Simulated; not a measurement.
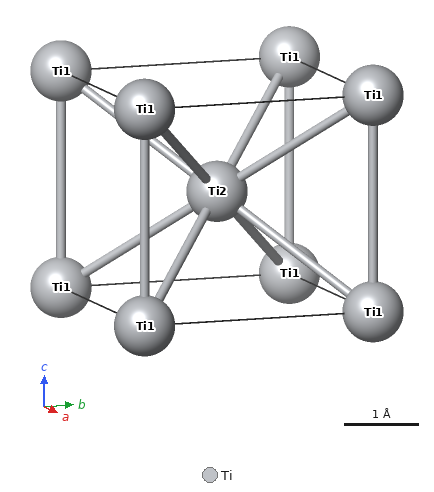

Figure 1. The structure (ball-and-stick view of the cell of the calculation, seen slightly off an axis; atoms are numbered from 1 in the order of the input).

## Single-point calculation, with input and output: Ti

Ti (I4/mmm, 2 atoms in the cell), computed with DFT, PBEsol, plane waves, PAW, no spin polarisation.

The structure derives from an entry of the Crystallography Open Database. Figures and captions count atoms from 1; the log counts them from 0 in places.

The program's output:
```
Engine: dft, x86_64-unknown-linux-gnu
Pseudopotentials: kind: paw
Pseudopotential: Ti, paw, valence charge 12, recommended cutoff 420 eV (normal), Ti.paw
Functional definition: PBEsol
  exchange = pbesol_x
  correlation = pbesol_c
Crystal: 2 atoms, lattice volume = 32.640 Å³
Basis set: ecut = 420 eV, 649 PW (Γ), exchange–correlation on 48×48×40 points (8 copies of the dense FFT grid, shifted against one another)
Bands: 16, of which v1, the nominal top of the filled ones, is band 12 counted from 1 (11 counted from 0)
Symmetry: 32 space group operations
Space group: I4/mmm (ITA 139), of the structure as read, at distance tolerance 3.2e-5 Å
k-points: 1183 of 13824
Non-local potential: Ti, projectors of the file, l = 0: 3, l = 1: 2, l = 2: 3, l = 3: 1
PAW form: soft (Blöchl's): semilocal exchange-correlation on the pseudo side does not see the compensation charge
PAW frozen core: Ti, regenerated for the run's functional, and the local potential with it (the file was generated under x = pbe(κ = 0.804, μ = 0.2195149727645171), c = pbe(β = 0.06672455060314922))
PAW one-centre angular grid: Ti, 590 points (default); XC on 64 Gauss nodes
Initial density: superposition of atomic densities (neutral atoms: chi_scale 0, normalization atom), corrected by the library's trained network
Initial wavefunctions: pseudopotential atomic-orbital guess
Functional: x = pbesol(κ = 0.804, μ = 0.12345679012345678), c = pbesol(β = 0.046)
SCF iter   1: F=—  HF=-4947.616776 eV  |F-HF|=—  |Δ(HF+E_count)|=         —  Δρ=5.45e-3  dr2=6.06e-3  ethr=1.77e-3  ⟨swp⟩=3.6  Hψ=77703  notcnv=0
preconditioner: auto → none  [metal: Δε(μ)=0.001 eV  Ē_g=3.054 eV  σ=0.100 eV  W_gap=0.00  n_scr=6 (ndim 8)  ℏωp=18.4 eV  f_vac=0.000  D(μ)=4.00/eV (n_scr^D=56)  sad-step TF]
SCF iter   2: F=—  HF=-4947.614666 eV  |F-HF|=—  |Δ(HF+E_count)|=   2.11e-3  Δρ=2.43e-3  dr2=1.17e-3  ethr=2.53e-5  ⟨swp⟩=1.9  Hψ=34954  notcnv=0
SCF iter   3: F=—  HF=-4947.614381 eV  |F-HF|=—  |Δ(HF+E_count)|=   2.85e-4  Δρ=2.80e-4  dr2=1.17e-5  ethr=4.87e-6  ⟨swp⟩=3.0  Hψ=34118  notcnv=0
SCF iter   4: F=—  HF=-4947.614342 eV  |F-HF|=—  |Δ(HF+E_count)|=   3.95e-5  Δρ=3.15e-5  dr2=2.05e-7  ethr=4.88e-8  ⟨swp⟩=2.0  Hψ=22512  notcnv=0
iter 5 did not close the SCF: its close was put off for the readings that it lacked (scf_convergence_deferred on its scf_iter line)
SCF iter   5: F=-4947.614342 eV  HF=-4947.614342 eV  |F-HF|=2.04e-9  |Δ(HF+E_count)|=   1.50e-8  Δρ=4.40e-6  dr2=4.68e-9  ethr=8.54e-10  ⟨swp⟩=2.9  Hψ=33609  notcnv=0
SCF iter   6: F=-4947.614342 eV  HF=-4947.614342 eV  |F-HF|=7.28e-12  |Δ(HF+E_count)|=   2.38e-9  Δρ=2.78e-7  dr2=1.13e-11  ethr=1.95e-11  ⟨swp⟩=1.7  Hψ=53706  notcnv=0
SCF 1 converged in 6 iterations: F = -4947.614342 eV  dr2 = 1.13e-11
  greatest PAW one-centre occupation: 0.999 electrons in one spin orbital (limit 2), on the Ti atom at site 1 (counted from 0), in its partial waves of l = 0
```

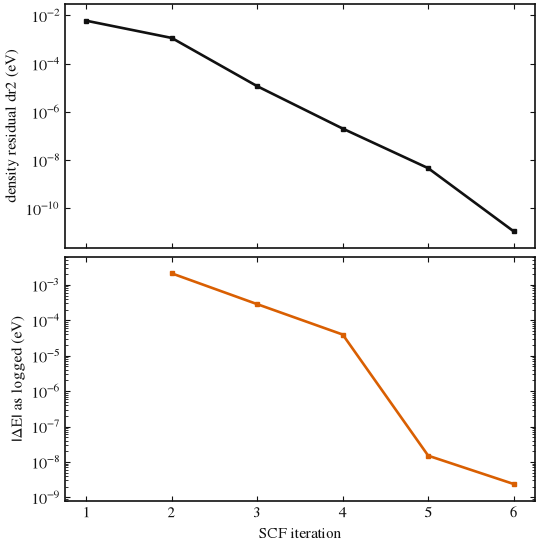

Figure 2. Convergence of the self-consistent field: density residual dr2 and size of the energy change against the SCF iteration. The residual falls at every step.

```
SCF converged after 6 iterations
Free energy (F): -4947.614342 eV
Harris-Foulkes:  -4947.614342 eV  (|F-HF|=7.28e-12)
Internal energy: -4947.594279 eV  (E = F + TS)
E sigma→0 (E₀):  -4947.604311 eV
Entropy (-TS):   -0.020063 eV (-10.031 meV/atom)
Fermi energy:    14.022570 eV
--- Per-component energies (eV) ---
  E_band       = -288.598402
  E_kinetic    = 548.075270
  E_local      = -1560.253139  (includes V_loc(G=0)·N_el)
  E_nonlocal   = 19.638336
  E_hartree    = 645.200533
  E_xc         = -194.235302
  E_vxc        = -244.133262  (∫ρ·V_xc dr)
  E_paw        = -2045.771182  (= ΣΔE_a)
  E_vpaw       = -342.326964  (= ΣTr[D̂ρ^β])
  E_aug_tail   = 0.000243  (compensation charges beyond the density's cutoff)
  E_ewald      = -2360.527806
  E_core_change = 0.278769  (= ΣΔE_core)
  E_smearing   = -0.020063  (= −TS)
  E_closure    = 0.000000  (closes the sum)
  Σ components = -4947.614342   (vs F -4947.614342, Δ=0.00e0)
--- Forces (eV/Å), atoms counted from 1 ---
  atom   1  Ti     0.00000000     0.00000000     0.00000000
  atom   2  Ti     0.00000000     0.00000000     0.00000000
  max |Σ_I F_I| component: 5.52e-30 eV/Å
--- Stress (GPa, compression-positive) ---
        2.431580      -0.000000       0.000000
       -0.000000       2.431580       0.000000
        0.000000       0.000000      -0.022596
  P = ⅓ Tr σ = 1.6135 GPa (16.135 kbar)
--- Band table (eV; the first three rows and the last of 1183) ---
  k-point 0: bands = ["-42.1547", "-41.8682", "-18.6543", "-18.6543", "-18.4877", "-18.0418", "-18.0418", "-18.0346", "7.9404", "11.5237", "11.8024", "14.5178", "15.3638", "15.3638", "16.3672", "17.3590"]
  k-point 1: bands = ["-42.1530", "-41.8689", "-18.6513", "-18.6513", "-18.4909", "-18.0440", "-18.0440", "-18.0419", "7.9769", "11.5443", "11.8271", "14.5324", "15.3498", "15.3498", "16.3898", "17.3304"]
  k-point 2: bands = ["-42.1478", "-41.8710", "-18.6423", "-18.6423", "-18.5001", "-18.0632", "-18.0506", "-18.0506", "8.0856", "11.6061", "11.8990", "14.5762", "15.3095", "15.3095", "16.4570", "17.2450"]
  k-point 1182: bands = ["-41.9626", "-41.9626", "-18.5389", "-18.5389", "-18.4236", "-18.4236", "-18.4236", "-18.4236", "13.1958", "13.1958", "13.1958", "13.1958", "13.6585", "13.6585", "17.1960", "17.1960"]
```

This output came from the following input.

Input:
```yaml
crystal:
  lattice:
    - [3.3065390897, 0.0, 0.0]
    - [0.0, 3.3065390897, 0.0]
    - [0.0, 0.0, 2.9853869669]
  atoms:
    - { symbol: Ti, position: [0.0, 0.0, 0.0] }
    - { symbol: Ti, position: [0.5, 0.5, 0.5] }
basis:
  ecutwfc: 420
kpoints:
  mp_grid: { grid: [24, 24, 24] }
hamiltonian:
  xc: pbesol
scf:
  occupations: { method: gaussian, width: 0.1 }
output:
  forces: true
  eigenvalues: true
  stress: true
```

Run as:
```bash
dft run input.yaml --threads 1 --pin off --max-ram 2560MiB --backend cpu --events-out ev --progress --plain --runs-dir out
```

Summary:

```csv
quantity,value
outcome,converged
space group (tolerance 0.01 Å),I4/mmm (139)
electrons treated,24
free energy,−4947.6143 eV
Fermi energy,14.023 eV
gap on the k-point mesh,none (metallic)
pressure,1.61 GPa
largest force (length of the vector),under 0.001 eV/Å
hardware,"1 thread of Intel Xeon (Sapphire Rapids), 64 GiB of memory available, shared host"
wall time,17 s
peak memory,0.83 GiB
```

Notes:

Settings chosen away from the usual ones: kpoints.mp_grid.grid set to [24, 24, 24] (from [16, 16, 16]).
